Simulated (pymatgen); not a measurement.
# Zn₃Sb₄O₆F₆: powder lines when the lattice is scaled

Zn₃Sb₄O₆F₆ in the cubic space group I4̄3m, a = 8.129 Å. Kinematic patterns for Mo Kα radiation (0.7107 Å), computed for this cell and for copies with all axes scaled by −1.0 % and +2.0 %.

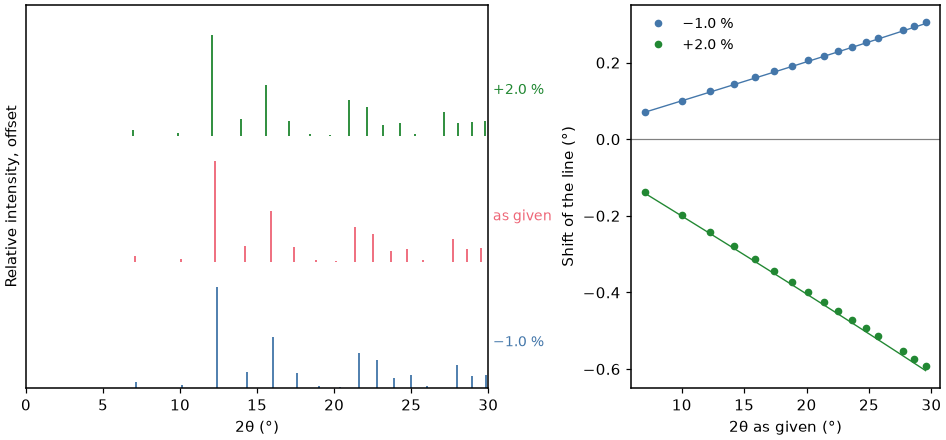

When every axis grows by 2.0 %, (110) at 7.09° moves by −0.14° and (433) at 29.54° by −0.59°. Differentiating Bragg's law gives Δ(2θ) = −2 tan θ · Δd/d (the curves on the right), so the same strain shifts lines at high angles most. That's why lattice constants are best taken from them.

Measured cost of the runs behind these results (pymatgen, X-ray powder pattern, Zn3Sb4O6F6): 3 runs, 3.4 to 4.3 s each, on 1 thread of Intel Xeon Platinum 8375C at 2.90GHz (Ice Lake), shared host.
